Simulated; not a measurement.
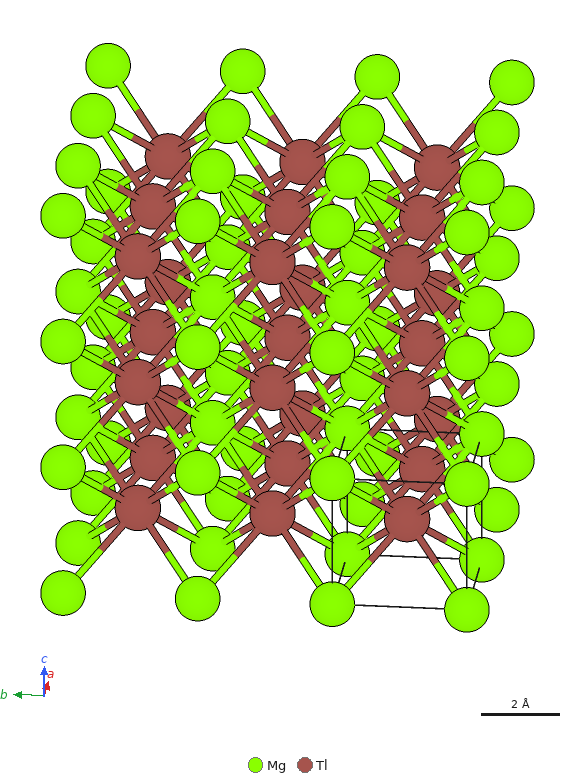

Fig. 1: The structure (ball-and-stick view of the cell of the calculation, repeated 3 × 3 × 3, seen at an oblique angle). Near neighbours in the crystal (not all of them lie inside the picture): Mg has 8 Tl at 3.02 Å; Tl has 8 Mg at 3.02 Å.

**Run report: MgTl, single-point calculation**

- system: MgTl (Pm-3m, 2 atoms in the cell)
- method: DFT r2SCAN, scalar-relativistic, plane waves, PAW, no spin polarisation

The structure derives from an entry of the Crystallography Open Database. It belongs to a series of runs on one base structure; here: volume × 0.88.

**What the program printed**
```
Engine: dft, aarch64-unknown-linux-gnu
Pseudopotentials: kind: paw
Pseudopotential: Mg, paw, valence charge 10, recommended cutoff 500 eV (meta_gga), Mg.paw
Pseudopotential: Tl, paw, valence charge 13, recommended cutoff 500 eV (meta_gga), Tl.paw
Functional definition: r2SCAN
  parameter k0 = 0.174
  parameter k1 = 0.065
  parameter a1 = 4.9479
  exchange = r2scan_x(k0 = k0, k1 = k1, a1 = a1)
  correlation = r2scan_c
Crystal: 2 atoms, lattice volume = 42.266 Å³
Basis set: ecut = 500 eV, 1045 PW (Γ), exchange–correlation on 108×108×108 points (64 copies of the dense FFT grid, shifted against one another)
Bands: 16, of which v1, the nominal top of the filled ones, is band 12 counted from 1 (11 counted from 0)
Symmetry: 48 space group operations
Space group: Pm-3m (ITA 221), of the structure as read, at distance tolerance 3.5e-5 Å
k-points: 84 of 1728
Non-local potential: Mg, projectors of the file, l = 0: 3, l = 1: 2, l = 2: 1
Non-local potential: Tl, projectors of the file, l = 0: 2, l = 1: 2, l = 2: 2, l = 3: 1
PAW form: soft (Blöchl's): semilocal exchange-correlation on the pseudo side does not see the compensation charge
PAW frozen core: Mg, regenerated for the run's functional (the file was generated under x = pbe(κ = 0.804, μ = 0.2195149727645171), c = pbe(β = 0.06672455060314922))
PAW frozen core: Tl, regenerated for the run's functional (the file was generated under x = pbe(κ = 0.804, μ = 0.2195149727645171), c = pbe(β = 0.06672455060314922))
PAW one-centre angular grid: Mg, 302 points (default); XC on 224 Gauss nodes
PAW one-centre angular grid: Tl, 590 points (default); XC on 160 Gauss nodes
Initial density: superposition of atomic densities (neutral atoms: chi_scale 0, normalization atom), corrected by the library's trained network
Initial wavefunctions: pseudopotential atomic-orbital guess
Functional: x = r2scan, c = r2scan; τ floored in thin density (d = 2e-4 eV/Å³)
SCF iter   1: F=—  HF=-13384.943305 eV  |F-HF|=—  |Δ(HF+E_count)|=         —  Δρ=1.04e-2  dr2=5.04e-2  dr2_τ=1.43e-2  ethr=1.77e-3  ⟨swp⟩=5.2  Hψ=7039  notcnv=0
preconditioner: auto → none  [metal: Δε(μ)=0.052 eV  Ē_g=15.328 eV  σ=0.100 eV  W_gap=0.28  n_scr=6 (ndim 8)  ℏωp=22.1 eV  f_vac=0.000  D(μ)=0.81/eV (n_scr^D=6)  sad-step TF]
SCF iter   2: F=—  HF=-13384.951037 eV  |F-HF|=—  |Δ(HF+E_count)|=   7.73e-3  Δρ=4.96e-3  dr2=1.76e-2  dr2_τ=4.95e-4  ethr=2.19e-4  ⟨swp⟩=3.0  Hψ=3320  notcnv=0  defer=37
SCF iter   3: F=—  HF=-13384.947255 eV  |F-HF|=—  |Δ(HF+E_count)|=   3.78e-3  Δρ=1.13e-3  dr2=3.91e-4  dr2_τ=3.33e-5  ethr=7.63e-5  ⟨swp⟩=2.0  Hψ=2241  notcnv=0  defer=37
SCF iter   4: F=—  HF=-13384.947222 eV  |F-HF|=—  |Δ(HF+E_count)|=   3.32e-5  Δρ=2.42e-4  dr2=4.07e-5  dr2_τ=7.45e-6  ethr=1.70e-6  ⟨swp⟩=2.3  Hψ=2516  notcnv=0  defer=35
SCF iter   5: F=—  HF=-13384.947229 eV  |F-HF|=—  |Δ(HF+E_count)|=   6.80e-6  Δρ=4.49e-5  dr2=9.39e-7  dr2_τ=5.10e-8  ethr=1.77e-7  ⟨swp⟩=2.0  Hψ=1921  notcnv=0  defer=35
SCF iter   6: F=-13384.947230 eV  HF=-13384.947230 eV  |F-HF|=1.42e-10  |Δ(HF+E_count)|=   1.14e-6  Δρ=5.37e-6  dr2=1.24e-8  dr2_τ=9.14e-10  ethr=4.35e-10  ⟨swp⟩=10.3  Hψ=9684  notcnv=0
SCF 1 converged in 6 iterations: F = -13384.947230 eV  dr2 = 1.24e-8
  greatest PAW one-centre occupation: 1.000 electrons in one spin orbital (limit 2), on the Mg atom at site 0 (counted from 0), in its partial waves of l = 0
```

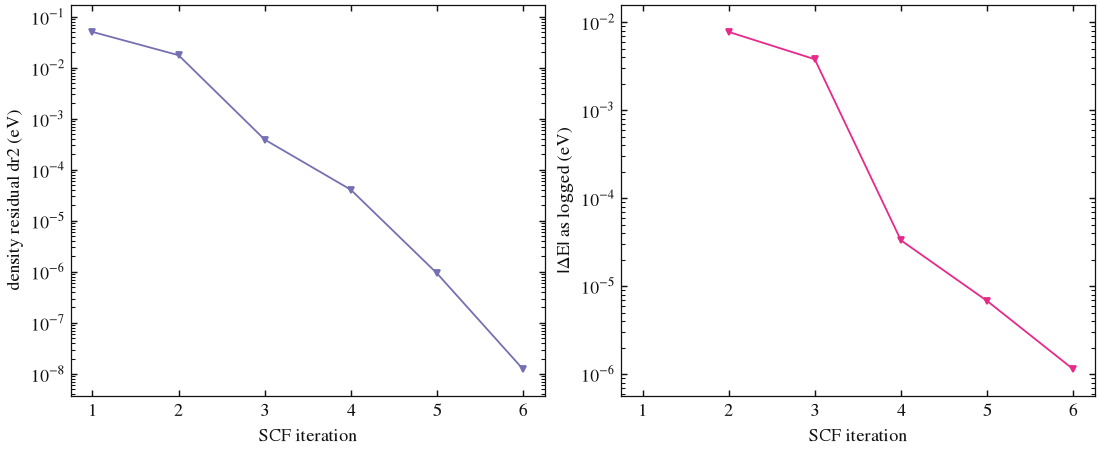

Fig. 2: Convergence of the self-consistent field: density residual dr2 and size of the energy change against the SCF iteration. The residual falls at every step.

```
SCF converged after 6 iterations
Free energy (F): -13384.947230 eV
Harris-Foulkes:  -13384.947230 eV  (|F-HF|=1.42e-10)
Internal energy: -13384.943179 eV  (E = F + TS)
E sigma→0 (E₀):  -13384.945204 eV
Entropy (-TS):   -0.004051 eV (-2.026 meV/atom)
Fermi energy:    11.104417 eV
--- Per-component energies (eV) ---
  E_band       = -321.167340
  E_kinetic    = 412.881418
  E_local      = -2295.548218  (includes V_loc(G=0)·N_el)
  E_nonlocal   = 412.341562
  E_hartree    = 828.680845
  E_xc         = -246.659691
  E_vxc        = -198.443238  (∫ρ·V_xc dr)
  E_paw        = -10489.153640  (= ΣΔE_a)
  E_vpaw       = -324.922340  (= ΣTr[D̂ρ^β])
  E_aug_tail   = 0.000015  (compensation charges beyond the density's cutoff)
  E_vtau       = 15.162676  (kinetic-family band-sum trace: ∫τ·v_τ [+ j·A + Jᵃ·Aᵃ] dr)
  E_ewald      = -2008.499022
  E_core_change = 1.013553  (= ΣΔE_core)
  E_smearing   = -0.004051  (= −TS)
  E_closure    = -0.000000  (closes the sum)
  Σ components = -13384.947230   (vs F -13384.947230, Δ=0.00e0)
--- Forces (eV/Å), atoms counted from 1 ---
  atom   1  Mg    -0.00000000     0.00000000     0.00000000
  atom   2  Tl     0.00000000     0.00000000     0.00000000
  max |Σ_I F_I| component: 1.15e-28 eV/Å
--- Stress (GPa, compression-positive) ---
        6.830397      -0.000000       0.000000
       -0.000000       6.830397       0.000000
        0.000000       0.000000       6.830397
  P = ⅓ Tr σ = 6.8304 GPa (68.304 kbar)
--- Band table (eV; the first three rows and the last of 84) ---
  k-point 0: bands = ["-68.6924", "-33.7900", "-33.7900", "-33.7900", "-1.6794", "-1.6794", "-1.1478", "-1.1478", "-1.1478", "-0.0377", "13.7353", "13.7353", "13.7353", "16.2888", "16.7449", "16.7449"]
  k-point 1: bands = ["-68.6924", "-33.7905", "-33.7900", "-33.7900", "-1.6755", "-1.6519", "-1.1614", "-1.1614", "-1.1463", "0.0590", "12.5600", "13.8447", "13.8447", "16.5121", "16.7747", "17.8972"]
  k-point 2: bands = ["-68.6924", "-33.7917", "-33.7899", "-33.7899", "-1.6650", "-1.5816", "-1.1982", "-1.1982", "-1.1423", "0.3548", "10.7160", "14.1644", "14.1644", "16.7374", "16.8615", "20.1148"]
  k-point 83: bands = ["-68.6916", "-33.7956", "-33.7956", "-33.7956", "-1.6239", "-1.6239", "-1.6239", "-0.8608", "-0.8608", "7.6486", "10.3953", "10.3953", "10.3953", "13.3996", "13.3996", "13.3996"]
```

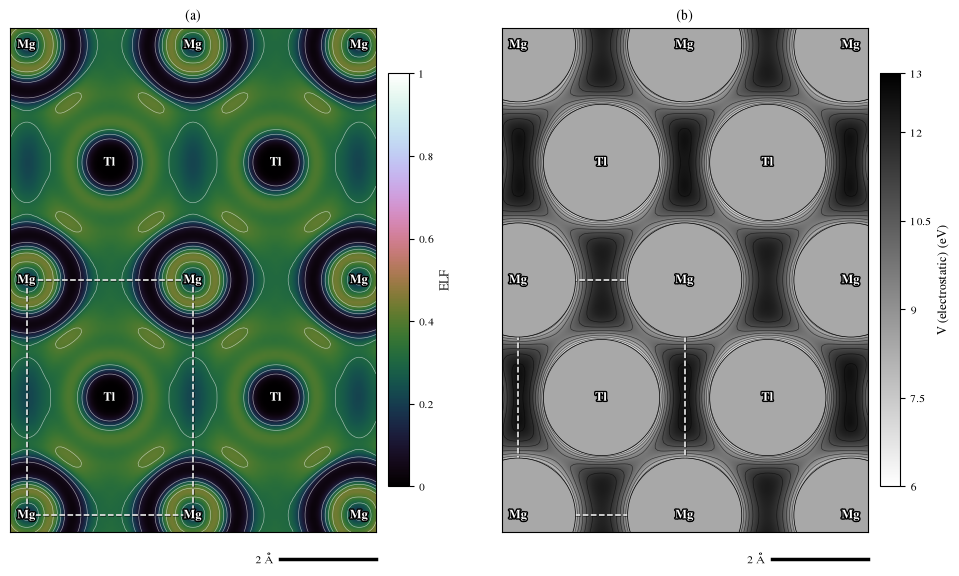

Fig. 3: (a) ELF; (b) electrostatic potential (local pseudopotential plus Hartree) felt by an electron on the (011) plane of the conventional cell. Grey discs, where drawn, cover atomic cores. The section cuts through Mg and Tl sites. Mg–Tl (3.02 Å): the ELF is about 0.40 at the midpoint, as expected for metallic bonding. Outside the cores the potential energy rises away from the atoms and is highest about 1.8 Å from the nearest atoms; outside the discs it spans about 6 eV, and its zero is arbitrary. In a PAW calculation such maps are meaningful between the atoms, not at the nuclei.

This output came from the following input.

**The input**
```yaml
crystal:
  lattice:
    - [3.4833622361, 0.0, 0.0]
    - [0.0, 3.4833622361, 0.0]
    - [0.0, 0.0, 3.4833622361]
  atoms:
    - { symbol: Mg, position: [0.0, 0.0, 0.0] }
    - { symbol: Tl, position: [0.5, 0.5, 0.5] }
basis:
  ecutwfc: 500
kpoints:
  mp_grid: { grid: [12, 12, 12] }
hamiltonian:
  xc: r2scan
scf:
  occupations: { method: gaussian, width: 0.1 }
output:
  forces: true
  stress: true
  eigenvalues: true
  write_density: true
  write_potential: true
  elf: true
  volumetric_format: npy
```

Launch command:
```bash
dft run input.yaml --threads 1 --pin off --max-ram 2560MiB --backend cpu --events-out ev --progress --plain --runs-dir out
```

**Results in brief**

- outcome: converged
- space group (tolerance 0.01 Å): Pm-3m (221)
- electrons treated: 23
- free energy: −13384.9472 eV
- Fermi energy: 11.104 eV
- gap on the k-point mesh: none (metallic)
- pressure: 6.83 GPa
- largest force (length of the vector): under 0.001 eV/Å
- hardware: 1 thread of Arm Neoverse V1, 24 GiB of memory available, shared host
- wall time: 10 s
- peak memory: 0.42 GiB

**Notes**

Spin–orbit coupling is left out, which matters for Tl. The cell is under a pressure of 6.8 GPa at this level, so it is not at its equilibrium volume.
